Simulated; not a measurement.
# Charge state −1 of B_Si in SiC (F-43m), part 2 of 2

How does the lattice of SiC (F-43m) respond to B_Si at charge −1, and which states lie at the filling edge? The model is a cell of 54 host atoms with 1 Si taken out and 1 B put in.

Plane-wave PAW DFT, r2SCAN; relaxation and single points of a defect supercell at fixed charge in a uniform background.

So far: The structure; Relaxing the atoms, r2SCAN.

## 3. Single point

Level of this step: plane-wave PAW DFT, r2SCAN; single point of a charged defect supercell on the structure relaxed with r2SCAN; PAW set soft_1.

This run also reports how far each state near the gap is spread.

Contents of qm1.point/input.yaml:

```yaml
crystal:
  checkpoint: "../qm1.relax.run"
  host: checkpoint
total_charge: -1
basis:
  ecutwfc: 500
  xc_grid: 2
hamiltonian:
  xc: r2scan
  pseudopotentials: { kind: paw, paw: { folder: soft_1 } }
kpoints:
  mp_grid: { grid: [2, 2, 2], shift: [0.5, 0.5, 0.5] }
scf:
  occupations: { method: fixed }
  max_iter: 60
output:
  forces: true
  eigenvalues: true
  charged_corrections:
    epsilon: 7.06
    static_epsilon: 10.43
    defect_position: [0.333333, 0.666667, 0.666667]
  eigenstates: { localisation: true }
  populations: true
  band_densities: [{ bands: [v1, v1] }, { bands: [c1, c1] }]
  write_density: true
  write_potential: true
  volumetric_format: npy
checkpoint:
  read: "../qm1.relax.run"
  write: "../qm1.point.run"
  compress: false
  write_wavefunctions: false
  write_every: 100000
```

On the command line:

```
dft run input.yaml --threads 4 --pin off --max-ram 7536MiB --backend cpu --events-out ev --progress --plain --runs-dir out
```

Numbers of over 12 decimals in the logs are rounded to 6 here.

Output:

```text
[...]
crystal.checkpoint: the structure is that of <dir>, a `relax` run, at its step 5: its result, under r2scan at a charge of -1 e; 54 atoms read, 0 with a starting moment; crystal.structure_sha256 for this input is
[...]
Crystal: 54 atoms, lattice volume = 558.142 Å³
Basis set: ecut = 500 eV, 14163 PW (Γ), exchange–correlation on 144×144×144 points (8 copies of the dense FFT grid, shifted against one another)
Bands: 162, of which v1, the nominal top of the filled ones, is band 108 counted from 1 (107 counted from 0)
Symmetry: 1 space group operations
[...]
k-points: 4 of 8 (time reversal used)
[...]
SCF iter   1: F=—  HF=-23571.410122 eV  |F-HF|=—  |Δ(HF+E_count)|=         —  Δρ=6.44e-7  dr2=2.05e-9  dr2_τ=4.25e-11  ethr=3.00e-12  ⟨swp⟩=3.0  Hψ=1523  notcnv=0
[...]
SCF iter   2: F=-23571.410122 eV  HF=-23571.410122 eV  |F-HF|=5.78e-10  |Δ(HF+E_count)|=  9.71e-10  Δρ=4.15e-7  dr2=8.51e-10  dr2_τ=1.51e-11  ethr=1.00e-12  ⟨swp⟩=7.0  Hψ=2758  notcnv=0
SCF 1 converged in 2 iterations: F = -23571.410122 eV  dr2 = 8.51e-10
[...]
SCF converged after 2 iterations
Free energy (F): -23571.410122 eV
[...]
Internal energy: -23571.410122 eV  (E = F + TS)
E sigma→0 (E₀):  -23571.410122 eV
Fermi energy:    9.243528 eV
[...]
--- Forces (eV/Å), atoms counted from 1 ---
  atom   1  Si    -0.00129943     0.00102961    -0.00020972
  atom   2  C      0.00049178    -0.00071921     0.00142286
  [... 15 atoms left out ...]
  atom  18  C      0.00624050     0.00057201     0.00258807
  [... 6 atoms left out ...]
  atom  25  Si    -0.00096008    -0.00159405    -0.00027933
  [... 3 atoms left out ...]
  atom  29  Si    -0.00020899    -0.00123100    -0.00233904
  atom  30  C     -0.00285722     0.00804194     0.00295659
  [... 3 atoms left out ...]
  atom  34  C      0.00166883     0.00460875     0.00800670
  atom  35  B      0.00275795     0.00129172    -0.00208539
  atom  36  C     -0.00069332     0.00174179     0.00719691
  [... 10 atoms left out ...]
  atom  47  Si    -0.00030578    -0.00041847    -0.00209596
  [... 3 atoms left out ...]
  atom  51  Si    -0.00138813    -0.00171164    -0.00252158
  [... 1 atom left out ...]
  atom  53  Si    -0.00109371    -0.00091030    -0.00308400
  [... 1 atom left out ...]
  max |Σ_I F_I| component: 4.27e-3 eV/Å
--- Charged-cell corrections in eV (Makov–Payne, q = -1.000 e, ε = 7.060 of the electrons, 10.430 with the ions) ---
[...]
E_corr1          = +0.357746  (monopole, q²α_M/2εL)
  F Makov-Payne    = n/a  (the rows are of the electrons' constant alone; dft place-levels tells what screens the charge)
[...]
--- Band table (eV) ---
[...]
[... further k-points left out ...]
--- Löwdin populations: 54 sites ---
  site symbol       q [e]
     0     Si      2.9616
     1      C      4.9789
  [... 15 atoms left out ...]
    17      C      4.8202
  [... 6 atoms left out ...]
    24     Si      2.9733
  [... 3 atoms left out ...]
    28     Si      2.9735
    29      C      4.8202
  [... 3 atoms left out ...]
    33      C      4.8202
    34      B      2.9254
    35      C      4.8207
  [... 10 atoms left out ...]
    46     Si      2.9733
  [... 3 atoms left out ...]
    50     Si      2.9733
  [... 1 atom left out ...]
    52     Si      2.9734
  [... 1 atom left out ...]
  spilling = 0.009944 (of n_electrons = 216.000000)
--- Band densities, each state counted as filled ---
  window                                       electrons  max residual (eV)  cut levels
  bands: [v1, v1]                               2.000000             2.3e-9           1
  bands: [c1, c1]                               2.000000             2.8e-5           1
```

It took 24 s on 4 threads of Arm Neoverse V1, shared host; peak memory 2.4 GiB.

States next to the filling edge at the first k-point, on the run's own zero (eigenstates.tsv). The participation number counts the atoms that a state is spread over, of 54; bands count from 0.

```csv
spin,band,energy (eV),occupation,participation,largest share on,share
both,102,8.434,2.00,37.3,C36,0.06
both,103,8.624,2.00,26.9,C36,0.10
both,104,8.655,2.00,40.9,C34,0.04
both,105,8.656,2.00,40.9,C36,0.04
both,106,9.243,2.00,33.7,C34,0.07
both,107,9.243,2.00,33.7,C18,0.07
both,108,12.078,0.00,49.4,Si45,0.03
both,109,12.078,0.00,49.4,Si7,0.03
both,110,12.101,0.00,49.3,Si9,0.03
both,111,12.835,0.00,50.7,Si11,0.03
both,112,12.845,0.00,49.9,Si19,0.03
```

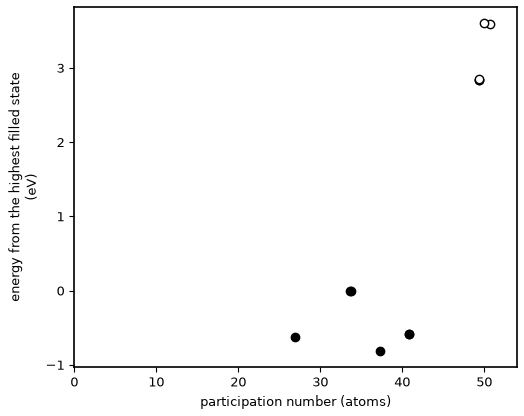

States next to the filling edge at the first k-point: energy against spread. Filled marks are occupied, open marks empty.

Under r2SCAN at the first k-point of a 2×2×2 shifted mesh, the highest filled state is spread over 34 of 54 atoms, and the lowest empty one, 2.83 eV above it, is spread over 49 of 54 atoms.

Löwdin populations of the atoms near the centre, and their excess over far atoms of the same element, which can also hold differences between inequivalent host sites (the log counts sites from 0):

```csv
atom,distance from the centre (Å),electrons,excess
B35,0.01,2.925,-
C30,1.77,4.820,-0.157
C36,1.78,4.821,-0.156
C34,1.78,4.820,-0.157
C18,1.79,4.820,-0.157
Si47,3.03,2.973,0.010
Si53,3.04,2.973,0.010
Si51,3.04,2.973,0.010
```

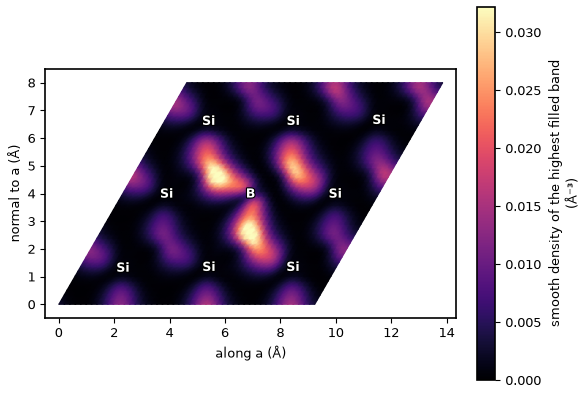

Smooth density of the highest filled band in the ac plane at fractional y = 0.667, through the centre, with atoms of Si and B within 0.45 Å of it.

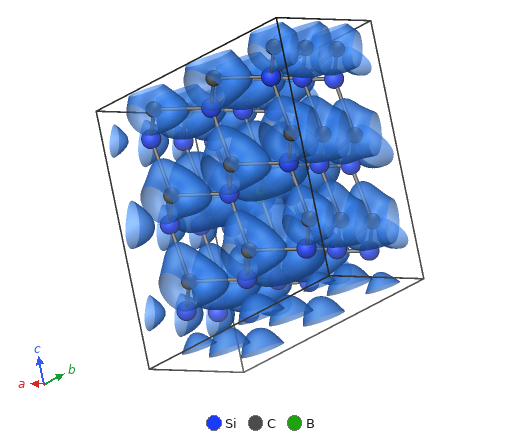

Surface of smooth density of the highest filled band = 0.0059 Å⁻³, which holds about 70 % of the integral of its size.

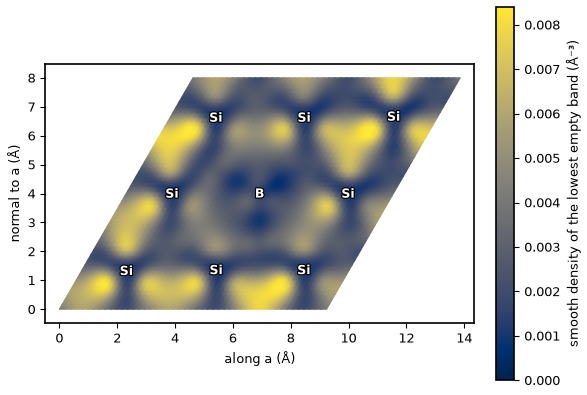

Smooth density of the lowest empty band in the ac plane at fractional y = 0.667, through the centre, with atoms of Si and B within 0.45 Å of it.

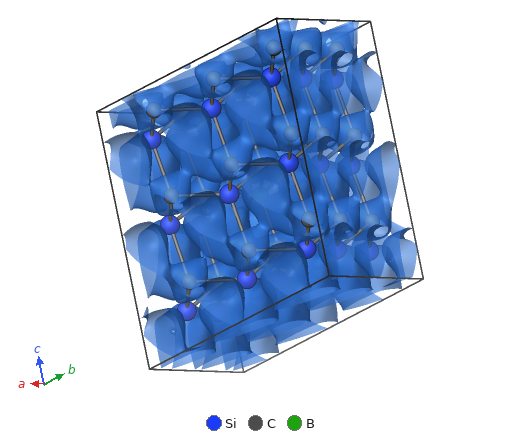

Surface of smooth density of the lowest empty band = 0.0036 Å⁻³, which holds about 70 % of the integral of its size.

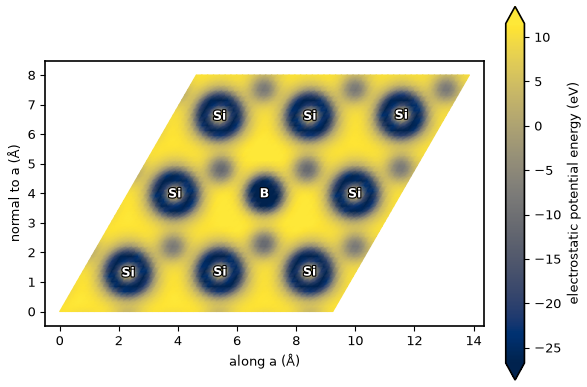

Electrostatic potential energy in the ac plane at fractional y = 0.667, through the centre, with atoms of Si and B within 0.45 Å of it. With pseudopotentials it is smooth inside the atoms' cores, unlike the true potential.

From the caveats of place-levels on the r2SCAN run of this state at a 2×2×2 shifted mesh, each cut to its opening words:

- charge −1: it parts from the run at its places by a charge that spreads by about 2.4 Å along one vector (1.3 Å or more is wide), by its potential at epsilon 7.06, taken [...]

## 4. Summary of results

```
charge                                                                 : −1
total moment                                                           : none, the run has no spin polarisation
energy gained in the first finished relaxation of this state as set up : 2.06 eV, from the randomly displaced start
largest displacement from the ideal sites                              : 0.11 Å
neighbours of B35                                                      : C 1.78, C 1.78, C 1.78, C 1.78, Si 3.04, Si 3.04, Si 3.04, Si 3.04, Si 3.04, Si 3.04, Si 3.04, Si 3.04, Si 3.04, Si 3.04 Å
move of B35 off its site                                               : 0.00 Å
highest filled state at the first k-point                              : spread over 34 of 54 atoms
lowest empty state at the first k-point                                : 2.83 eV above it, spread over 49 of 54 atoms
```

What this shows: At charge −1 the cell relaxes by 2.06 eV from its start (a figure that depends in part on that start) in its first finished relaxation; after the last one (r2SCAN) atoms stand up to 0.11 Å from the ideal sites; at the first k-point the highest filled state is spread over 34 of 54 atoms and the lowest empty one lies 2.83 eV above it. place-levels (r2SCAN) holds charge −1 at 0 μB, and puts (0/−1) at 0.20 eV above the valence top, with a gap of 1.71 eV. The energy fell by 2.064 eV from the randomly displaced start; against the sites as typed, C36 ends farthest off, by 0.11 Å, once the mean shift is taken out. Against a neutral run at the same places, place-levels reads the difference in charge as wide (2.43 Å where it is widest against the cell, wide from 1.31 Å); the carrier so read can be that of either run. What this leaves open: r2SCAN makes the gap too small and tends to spread out bound carriers.

[Logs are printed without paths, hosts, clocks, repeated set-up lines and the standing remarks that a program may print on its own settings, such as how far it seeks lower states.]

[Hosts, paths, dates, database ids (printed as entryN), source tags and the programs' standing remarks are cut or masked in the printed files.]

[A defect's name tells the site on which it was built; relaxed atoms can leave that site.]

[For some hosts the program warned that the k-mesh of the response run may be too coarse for force constants and the static dielectric constant; such warnings are not shown here.]
